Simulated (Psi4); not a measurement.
# CH2ClF (chlorofluoromethane): a chain of runs

We compute a structure relaxation (singlet CH2ClF, BP86/def2-SVP), then a single-point energy (doublet CH2ClF+, UBP86/def2-SVP), then a structure relaxation (doublet CH2ClF+, UBP86/def2-SVP), then the energy (singlet CH2ClF, BP86/def2-SVP) of CH2ClF. 

The calculation is run with Psi4 1.11.

**Experimental background.**

NIST CCCBDB quotes, for the gas: dipole moment 1.82 D.

The results are compared with them further down.

### Step 1. The system as given

The species is CH2ClF (5 atoms), meant as a singlet with charge 0. As SMILES, `FCCl`. All atoms were displaced at random from a relaxed shape. The run starts from this shape.

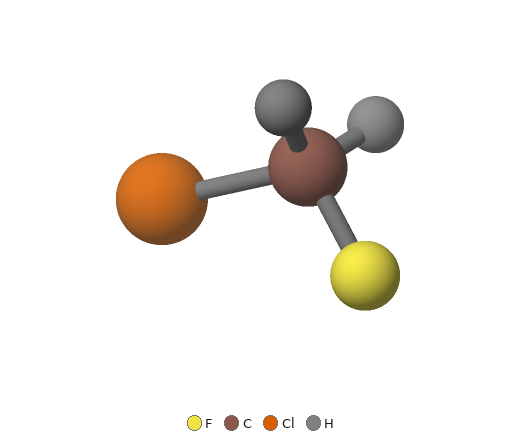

The structure, seen from a chosen angle (fluorine yellow, carbon brown, chlorine orange, hydrogen grey).

### Step 2. A structure relaxation at BP86/def2-SVP (density fitting) (run 1)

ch2clf.xyz

```xyz
5
CH2ClF
F     -0.925356     0.620156     0.823956
C      0.086268     0.113059     0.066041
Cl    -0.474021    -1.234350    -0.990670
H      0.806139    -0.295224     0.794058
H      0.480360     0.874241    -0.589816
```

run.py

```python
import psi4

psi4.set_memory(1600000000)
psi4.set_num_threads(1)
psi4.core.set_output_file('output.dat', False)

with open('ch2clf.xyz') as f:
    atoms = ''.join(f.readlines()[2:])
geom = psi4.geometry('0 1\n' + atoms + '')

psi4.set_options(dict(basis='def2-SVP'))

e_tot, wfn = psi4.optimize('bp86', molecule=geom, return_wfn=True)
print(f'total energy {e_tot:.8f} hartree = {e_tot * 27.211386:.5f} eV')
print(geom.to_string(dtype='xyz', units='Angstrom'))
```

Launch:

```bash
$ python run.py
```

output.dat:

```text
gradient() will perform analytic gradient computation.

   => Loading Basis Set <=

    Name: DEF2-SVP
    Role: ORBITAL
    Keyword: BASIS

         ---------------------------------------------------------
                                   SCF
                              RKS Reference
                        1 Threads,   1525 MiB Core
         ---------------------------------------------------------

  ==> Geometry <==

    Molecular point group: c1
    Full point group: C1

    Geometry (in Angstrom), charge = 0, multiplicity = 1:

       Center              X                  Y                   Z               Mass
    ------------   -----------------  -----------------  -----------------  -----------------
         F           -0.457231336124     1.053229187676     1.088587418285    18.998403162730
         C            0.554392663876     0.546132187676     0.330672418285    12.000000000000
         CL          -0.005896336124    -0.801276812324    -0.726038581715    34.968852682000
         H            1.274263663876     0.137849187676     1.058689418285     1.007825032230
         H            0.948484663876     1.307314187676    -0.325184581715     1.007825032230

  Running in c1 symmetry.

  Rotational constants: A =      1.44410  B =      0.18209  C =      0.16717 [cm^-1]
  Rotational constants: A =  43292.98392  B =   5458.96147  C =   5011.61384 [MHz]
  Nuclear repulsion =  100.189322083375941

  Charge       = 0
  Multiplicity = 1
  Electrons    = 34
  Nalpha       = 17
  Nbeta        = 17

  ==> Algorithm <==

  SCF Algorithm Type is DF.
  DIIS enabled.
  MOM disabled.
  Fractional occupation disabled.
  Guess Type is SAD.
  Energy threshold   = 1.00e-08
  Density threshold  = 1.00e-08
  Integral threshold = 1.00e-12

  ==> Primary Basis <==

  Basis Set: DEF2-SVP
    Blend: DEF2-SVP
    Number of shells: 26
    Number of basis functions: 56
    Number of Cartesian functions: 59
    Spherical Harmonics?: true
    Max angular momentum: 2

  ==> DFT Potential <==

   => LibXC <=

    Version 7.1.2

   => Composite Functional: BP86 <=

    BP86 GGA Exchange-Correlation Functional

    Deriv               =              1
    GGA                 =           TRUE
    Meta                =          FALSE

    Exchange Hybrid     =          FALSE
    MP2 Hybrid          =          FALSE

   => Exchange Functionals <=

    1.0000     XC_GGA_X_B88

   => Correlation Functionals <=

    1.0000     XC_GGA_C_P86

   => LibXC Density Thresholds  <==

    XC_GGA_C_P86:  1.00E-15
    XC_GGA_X_B88:  1.00E-15

   => Molecular Quadrature <=

    Radial Scheme          =       TREUTLER
    Pruning Scheme         =           NONE
    Nuclear Scheme         =       TREUTLER

    Blocking Scheme        =         OCTREE
    BS radius alpha        =              1
    Pruning alpha          =              1
    Radial Points          =             75
    Spherical Points       =            302
    Total Points           =         107417
    Total Blocks           =            867
    Max Points             =            256
    Max Functions          =             55
    Weights Tolerance      =       1.00E-15

   => Loading Basis Set <=

    Name: (DEF2-SVP AUX)
    Role: JKFIT
    Keyword: DF_BASIS_SCF

  ==> Integral Setup <==

  DFHelper Memory: AOs need 0.009 GiB; user supplied 0.967 GiB.
  SCF_SUBTYPE=INCORE selected. In-core MEM_DF algorithm will be used.
  Using in-core AOs.

  ==> MemDFJK: Density-Fitted J/K Matrices <==

    J tasked:                   Yes
    K tasked:                    No
    wK tasked:                   No
    Memory [MiB]:               990
    Algorithm:                 Core
    Schwarz Cutoff:           1E-12
    Mask sparsity (%):       0.8929
    Fitting Condition:        1E-10

   => Auxiliary Basis Set <=

  Basis Set: (DEF2-SVP AUX)
    Blend: DEF2-UNIVERSAL-JKFIT
    Number of shells: 100
    Number of basis functions: 316
    Number of Cartesian functions: 377
    Spherical Harmonics?: true
    Max angular momentum: 4

  Cached 100.0% of DFT collocation blocks in 0.150 [GiB].

  Minimum eigenvalue in the overlap matrix is 1.1291608803E-02.
  Reciprocal condition number of the overlap matrix is 2.5797122365E-03.
    Using symmetric orthogonalization.

  ==> Pre-Iterations <==

  SCF Guess: Superposition of Atomic Densities via on-the-fly atomic UHF (no occupation information).

   -------------------------
    Irrep   Nso     Nmo
   -------------------------
     A         56      56
   -------------------------
    Total      56      56
   -------------------------

  ==> Iterations <==

                           Total Energy        Delta E     RMS |[F,P]|

   @DF-RKS iter SAD:  -598.91059080906234   -5.98911e+02   0.00000e+00
   @DF-RKS iter   1:  -599.04246214513785   -1.31871e-01   7.32315e-03 DIIS/ADIIS
   @DF-RKS iter   2:  -598.98256288155267    5.98993e-02   9.38882e-03 DIIS/ADIIS
   @DF-RKS iter   3:  -599.12250283347396   -1.39940e-01   1.65395e-03 DIIS/ADIIS
   @DF-RKS iter   4:  -599.12679242215791   -4.28959e-03   3.10247e-04 DIIS/ADIIS
   @DF-RKS iter   5:  -599.12697817078299   -1.85749e-04   6.01577e-05 DIIS
   @DF-RKS iter   6:  -599.12698398698024   -5.81620e-06   1.69041e-05 DIIS
   @DF-RKS iter   7:  -599.12698432315801   -3.36178e-07   8.05943e-06 DIIS
   @DF-RKS iter   8:  -599.12698439243923   -6.92812e-08   1.40482e-06 DIIS
   @DF-RKS iter   9:  -599.12698439499468   -2.55545e-09   1.41272e-07 DIIS
   @DF-RKS iter  10:  -599.12698439502651   -3.18323e-11   9.59661e-09 DIIS
  Energy and wave function converged.

  ==> Post-Iterations <==

   Electrons on quadrature grid:
      Ntotal   =   33.9999885072 ; deviation = -1.149e-05

[... 26 lines left out ...]
  @DF-RKS Final Energy:  -599.12698439502651
[... 5 lines left out ...]
    Two-Electron Energy =                 371.6612394631970346
[... 2 lines left out ...]
    VV10 Nonlocal Energy =                  0.0000000000000000
[... 16 lines left out ...]
 Dipole Y            :         -0.8347627            1.0947436            0.2599809
[... 122 lines left out ...]
	                                 ==> Convergence Check <==
[... 8 lines left out ...]
	  Convergence Criteria     1.00e-06 *    3.00e-04 *             o    1.20e-03 *             o~
[... 122 lines left out ...]
   @DF-RKS iter   0:  -599.11500657693568   -5.99115e+02   1.00432e-03
[... 2 lines left out ...]
   @DF-RKS iter   3:  -599.12841562930691   -3.73918e-04   4.45763e-05 DIIS
[... 2 lines left out ...]
   @DF-RKS iter   6:  -599.12841818828610   -2.48710e-08   6.64170e-07 DIIS
[... 2 lines left out ...]
   @DF-RKS iter   9:  -599.12841818909556   -1.13687e-13   5.10134e-09 DIIS
[... 13 lines left out ...]
  @DF-RKS Final Energy:  -599.12841818909556
[... 5 lines left out ...]
    Two-Electron Energy =                 371.4765971292794688
[... 2 lines left out ...]
    VV10 Nonlocal Energy =                  0.0000000000000000
[... 16 lines left out ...]
 Dipole Y            :         -0.8482482            1.0983723            0.2501242
[... 91 lines left out ...]
	                                 ==> Convergence Check <==
[... 8 lines left out ...]
	  Convergence Criteria     1.00e-06 *    3.00e-04 *             o    1.20e-03 *             o
[... 91 lines left out ...]
   @DF-RKS iter   0:  -599.12985707333621   -5.99130e+02   1.96960e-04
[... 2 lines left out ...]
   @DF-RKS iter   3:  -599.12850833213201   -2.83412e-05   8.09598e-06 DIIS
[... 2 lines left out ...]
   @DF-RKS iter   6:  -599.12850842559112   -1.74259e-09   1.51107e-07 DIIS
[... 2 lines left out ...]
  Energy and wave function converged.
[... 16 lines left out ...]
    Nuclear Repulsion Energy =            100.0668894261248596
[... 2 lines left out ...]
    DFT Exchange-Correlation Energy =     -44.8859270216002528
[... 2 lines left out ...]
    Total Energy =                       -599.1285084256301161
[... 16 lines left out ...]
 Dipole Z            :         -0.2516470            0.3145119            0.0628649
[... 92 lines left out ...]
	Measures of convergence in internal coordinates in au.
[... 76 lines left out ...]
    Weights Tolerance      =       1.00E-15
[... 22 lines left out ...]
   @DF-RKS iter   1:  -599.12852271078702    1.90847e-03   7.69898e-05 DIIS
[... 2 lines left out ...]
   @DF-RKS iter   4:  -599.12853039607899   -1.16072e-07   2.93531e-06 DIIS
[... 2 lines left out ...]
   @DF-RKS iter   7:  -599.12853040819607   -1.69393e-11   1.10778e-08 DIIS
[... 8 lines left out ...]
    Final Occupation by Irrep:
[... 10 lines left out ...]
    One-Electron Energy =               -1025.8993546548551876
[... 2 lines left out ...]
    Empirical Dispersion Energy =           0.0000000000000000
[... 16 lines left out ...]
 Dipole X            :         -1.9788547            2.6079314            0.6290767
[... 44 lines left out ...]
    Weights Tolerance      =       1.00E-15
[... 54 lines left out ...]
	   Step    Total Energy     Delta E     Max Force     RMS Force      Max Disp      RMS Disp
[... 91 lines left out ...]
                           Total Energy        Delta E     RMS |[F,P]|
[... 3 lines left out ...]
   @DF-RKS iter   2:  -599.12852923248067    1.78894e-06   4.89649e-05 DIIS
[... 2 lines left out ...]
   @DF-RKS iter   5:  -599.12853187774090   -1.16040e-09   2.90212e-07 DIIS
[... 2 lines left out ...]
  Energy and wave function converged.
[... 20 lines left out ...]
      18A     -0.006569    19A      0.049323    20A      0.073971
      21A      0.082643    22A      0.368953    23A      0.404144
      24A      0.411362    25A      0.444877    26A      0.557098
[... 9 lines of this table left out ...]
      54A      3.202742    55A      3.250643    56A      3.638825

    Final Occupation by Irrep:
              A
    DOCC [    17 ]
    NA   [    17 ]
    NB   [    17 ]

  @DF-RKS Final Energy:  -599.12853187789506

   => Energetics <=

    Nuclear Repulsion Energy =            100.0942519287359715
    One-Electron Energy =               -1025.8870296407976639
    Two-Electron Energy =                 371.5512774108808003
    DFT Exchange-Correlation Energy =     -44.8870315767142145
    Empirical Dispersion Energy =           0.0000000000000000
    VV10 Nonlocal Energy =                  0.0000000000000000
    Total Energy =                       -599.1285318778950568

Computation Completed

Properties will be evaluated at   0.000000,   0.000000,   0.000000 [a0]

Properties computed using the SCF density matrix

 Multipole Moments:

 ------------------------------------------------------------------------------------
     Multipole            Electronic (a.u.)      Nuclear  (a.u.)        Total (a.u.)
 ------------------------------------------------------------------------------------

 L = 1.  Multiply by 2.5417464519 to convert [e a0] to [Debye]
 Dipole X            :         -1.9799526            2.6074986            0.6275460
 Dipole Y            :         -0.8401454            1.0954333            0.2552879
 Dipole Z            :         -0.2459712            0.3141985            0.0682273
 Magnitude           :                                                    0.6809118

 ------------------------------------------------------------------------------------

	total time  =          1 seconds =       0.02 minutes

         ------------------------------------------------------------
                                   SCF GRAD
         ------------------------------------------------------------

  ==> Geometry <==

    Molecular point group: c1
    Full point group: C1

    Geometry (in Angstrom), charge = 0, multiplicity = 1:

       Center              X                  Y                   Z               Mass
    ------------   -----------------  -----------------  -----------------  -----------------
         F           -0.475689946295     1.061041940954     1.064859152022    18.998403162730
         C            0.555217593801     0.543376099771     0.342976923750    12.000000000000
         CL           0.001501203417    -0.804726359087    -0.716603969056    34.968852682000
         H            1.322842959772     0.125884086562     1.026829437327     1.007825032230
         H            0.981369397693     1.324508282562    -0.319889208780     1.007825032230

  Nuclear repulsion =  100.094251928735972

   => Molecular Quadrature <=

    Radial Scheme          =       TREUTLER
    Pruning Scheme         =           NONE
    Nuclear Scheme         =       TREUTLER

    Blocking Scheme        =         OCTREE
    BS radius alpha        =              1
    Pruning alpha          =              1
    Radial Points          =             75
    Spherical Points       =            302
    Total Points           =         107437
    Total Blocks           =            866
    Max Points             =            255
    Max Functions          =             55
    Weights Tolerance      =       1.00E-15

  -Total Gradient:
     Atom            X                  Y                   Z
    ------   -----------------  -----------------  -----------------
       1        0.000014324436     0.000059572889     0.000025418560
       2        0.000066628399    -0.000167832885    -0.000134720697
       3       -0.000008633446     0.000065432066     0.000052839311
       4        0.000058221518     0.000031528211    -0.000031958612
       5        0.000047616375    -0.000010113562     0.000024083258

	total time  =          0 seconds =       0.00 minutes

    			-----------------------------------------

    			 OPTKING 3.0: for geometry optimizations

    			        with contributions from

    			-----------------------------------------

	                            ===> Fragment 1 <==

	 Z (Atomic Numbers)          Masses                          Geom
	       9.000000            18.998403         -0.89892372  2.00507868  2.01229216
	       6.000000            12.000000          1.04920919  1.02683201  0.64813245
	      17.000000            34.968853          0.00283686 -1.52071242 -1.35418524
	       1.000000             1.007825          2.49981090  0.23788645  1.94042641
	       1.000000             1.007825          1.85451939  2.50295790 -0.60450300

	 - Coordinate -           - BOHR/RAD -       - ANG/DEG -
	 R(1,2)           =         2.571599           1.360831
	 R(2,3)           =         3.405019           1.801858
	 R(2,4)           =         2.096832           1.109596
[... 18 lines of this table left out ...]
	 O(5,2,3,4)       =        -0.979065         -56.096295

	        --- Internal Coordinate Step in ANG or DEG, aJ/ANG or AJ/DEG ---
	-------------------------------------------------------------------------------
	           Coordinate      Previous         Force          Change          New
	           ----------      --------        ------          ------        ------
	               R(1,2)       1.36083       -0.00053       -0.00010       1.36073
	               R(2,3)       1.80186        0.00065        0.00018       1.80204
	               R(2,4)       1.10960        0.00009        0.00003       1.10962
[... 18 lines of this table left out ...]
	           O(5,2,3,4)     -56.09630       -0.00000       -0.00893     -56.10522
	-------------------------------------------------------------------------------

	                                 ==> Convergence Check <==

	Measures of convergence in internal coordinates in au.

	Criteria marked as inactive (o), active & met (*), and active & unmet ( ).

	----------------------------------------------------------------------------------------------
	   Step    Total Energy     Delta E     Max Force     RMS Force      Max Disp      RMS Disp
	----------------------------------------------------------------------------------------------
	  Convergence Criteria     1.00e-06 *    3.00e-04 *             o    1.20e-03 *             o
	----------------------------------------------------------------------------------------------
	     5    -599.12853188   -1.47e-06      7.84e-05 *    2.62e-05 o    4.36e-04 *    2.17e-04 o  ~
	----------------------------------------------------------------------------------------------

Next Geometry in Ang
	Fragment 1 (Ang)

	    F  -0.4756036852   1.0611002751   1.0649735438
	    C   0.5551700765   0.5434919443   0.3430493687
	   Cl   0.0016126232  -0.8047918907  -0.7166964631
	    H   1.3227424455   0.1257897356   1.0268742497
	    H   0.9813197483   1.3244939864  -0.3200283639

    Final optimized geometry and variables:
    Molecular point group: c1
    Full point group: C1

    Geometry (in Angstrom), charge = 0, multiplicity = 1:

    F           -0.475689946295     1.061041940954     1.064859152022
    C            0.555217593801     0.543376099771     0.342976923750
    CL           0.001501203417    -0.804726359087    -0.716603969056
    H            1.322842959772     0.125884086562     1.026829437327
    H            0.981369397693     1.324508282562    -0.319889208780

[set-up sections that repeat, and orbital energies of the middle runs, are left out above]
```

Standard output:

```text
Some dependencies such as QCElemental have not yet finished migration to pydantic v2. If issues are encountered please downgrade pydantic or upgrade QCElemental as appropriate
	Previous geometry is closer to target in internal coordinates, so using that one.

	Best geometry has RMS(Delta(q)) = 1.07e-06

Optimizer: Optimization complete!
total energy -599.12853188 hartree = -16303.11774 eV
5
0 1 CClFH2
F                    -0.475689946295     1.061041940954     1.064859152022
C                     0.555217593801     0.543376099771     0.342976923750
Cl                    0.001501203417    -0.804726359087    -0.716603969056
H                     1.322842959772     0.125884086562     1.026829437327
H                     0.981369397693     1.324508282562    -0.319889208780
```

It took 9.3 s on 1 thread of Intel Xeon 6975P-C (Granite Rapids), shared host; peak memory 0.4 GiB.

Step by step:

```
step  energy from the first frame kept (eV)  largest force (eV/Å)
   0                                 0.0000                1.3320
   1                                -0.0390                0.3850
   2                                -0.0415                0.1910
   3                                -0.0421                0.0544
   4                                -0.0421                0.0116
```

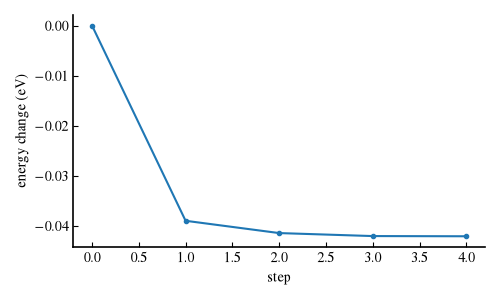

Energy along the run.

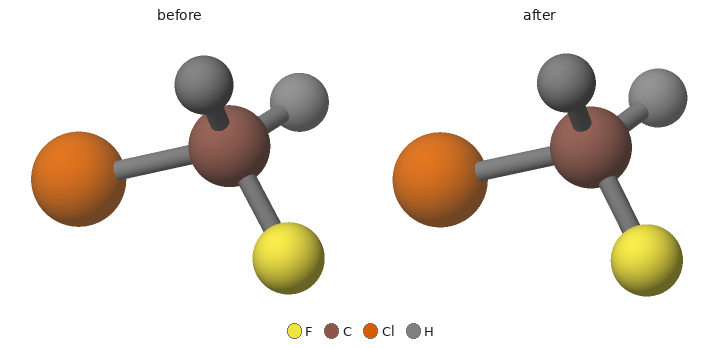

Before and after, at one scale.

After the run. Bond lengths: F1–C2 1.361 Å, C2–Cl3 1.802 Å, C2–H4 1.110 Å, C2–H5 1.110 Å. Angles: F1–C2–Cl3 111.3°, F1–C2–H4 109.9°, F1–C2–H5 109.9°, Cl3–C2–H4 107.1°, Cl3–C2–H5 107.1°, H4–C2–H5 111.6°.

### Step 3. The doublet cation: the energy at UBP86/def2-SVP (density fitting) (run 2)

ch2clf.dat

```
memory 1600 MB

molecule mol {
  1 2
  F     -0.943815     0.627969     0.800228
  C      0.087093     0.110303     0.078346
  Cl    -0.466623    -1.237800    -0.981235
  H      0.854718    -0.307189     0.762198
  H      0.513245     0.891435    -0.584521
  units angstrom
}

set basis def2-SVP
set reference uks

energy_value, wavefunction = energy('bp86', return_wfn=True)
```

Launch:

```bash
$ psi4 ch2clf.dat ch2clf.out -n 1
```

ch2clf.out, shortened:

```text
[...]
  Running in c1 symmetry.
[...]
  Nuclear repulsion =  100.094234710244919
[...]
  Multiplicity = 2
[...]
  Nalpha       = 17
  Nbeta        = 16
[...]
    Number of basis functions: 56
[...]
   @DF-UKS iter   1:  -598.59402926179507    3.08894e-01   7.83463e-03 DIIS/ADIIS
[...]
   @DF-UKS iter  10:  -598.71683463385318   -4.94731e-09   3.64623e-07 DIIS
[...]
   @S^2 Observed:                7.511073055E-01
[...]
  @DF-UKS Final Energy:  -598.71683463385318
   => Energetics <=
    Nuclear Repulsion Energy =            100.0942347102449190
    One-Electron Energy =               -1015.2028926092152687
    Two-Electron Energy =                 360.8685716699033605
    DFT Exchange-Correlation Energy =     -44.4767484047862283
    Empirical Dispersion Energy =           0.0000000000000000
    VV10 Nonlocal Energy =                  0.0000000000000000
    Total Energy =                       -598.7168346338531819
  UHF NO Occupations:
  HONO-2 :   15  A 1.9998951
  HONO-1 :   16  A 1.9997497
[...]
```

Wall time 3.3 s (1 thread of Intel Xeon 6975P-C (Granite Rapids), shared host); peak memory 0.36 GiB.

(Part 1 of 2 ends here.)
